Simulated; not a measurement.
## AgBr: pressure against volume, fitted and tested on a withheld row

The database entry behind the starting cell differs from later determinations by our own check (about 0.6 % short of the room-temperature cell), so it need not match the best structure at ambient conditions.

System: AgBr, 1 Ag and 1 Br in the cell, space group Fm-3m. From the study “AgBr (Fm-3m): phonons against volume”.

Method: DFT PBE, scalar-relativistic, plane waves, PAW. Settings shared by all rows: cutoff 420 eV, 8×8×8 k-mesh, fixed occupations. Imaginary modes appear at V/V0 = 1.015, 1.03 and 1.05, so too few stable volumes remain for a free-energy fit.

Each row is one run; the cell is scaled evenly and the fractional positions agree within 0.0002.

The table, with one value held back (times on 2 threads of Arm Neoverse V2, shared host):

```csv
volume (Å³/atom),pressure (GPa),time
24.161,1.283,0.71 s
24.534,?,0.71 s
25.281,-0.552,0.72 s
25.655,-1.056,0.71 s
26.153,-1.657,0.73 s
```

Fit the rows given and predict the pressure at volume = 24.534 Å³/atom.

**Law.** The bulk modulus is B = −dP/d ln V, and it changes with volume, so the pressure is fitted as a parabola in u = ln(V/25.281). In symbols, P = c0 + c1 u + c2 u², with pressure in GPa.

**Fit.** Least squares on 4 rows gives c0 = -0.55078, c1 = -35.9702 and c2 = 99.217.

```csv
volume (Å³/atom),u,computed,fit,computed − fit
24.161,-0.045313,1.283,1.2829,0.0001
25.281,0,-0.552,-0.5508,-0.0012
25.655,0.014685,-1.056,-1.0576,0.0016
26.153,0.033911,-1.657,-1.6565,-0.0005
```

At V = 25.281, where u = 0, the slope gives B = −dP/d ln V = 36 GPa. The fit crosses zero pressure at u = -0.0147, V = 24.91 Å³/atom.

**Prediction.** At volume = 24.534 Å³/atom, u = -0.029993, so the law predicts 0.6173 GPa. The computed value is 0.612 GPa, 0.0053 below the prediction (0.9 % of it). The row lies between fitted rows, so this is an interpolation.

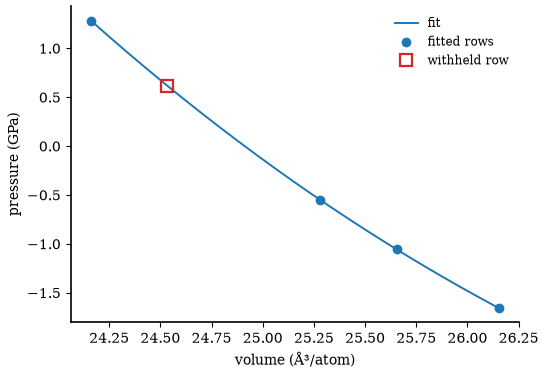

The rows, the fitted law and the withheld row.

[Logs are printed without paths, hosts, clocks, repeated set-up lines and the standing remarks that a program may print on its own settings, such as how far it seeks lower states.]

[Hosts, paths, dates, database ids (printed as entryN), source tags and the programs' standing remarks are cut or masked in the printed files.]

[A step with changed settings may run another functional than the one named; its input shows which.]
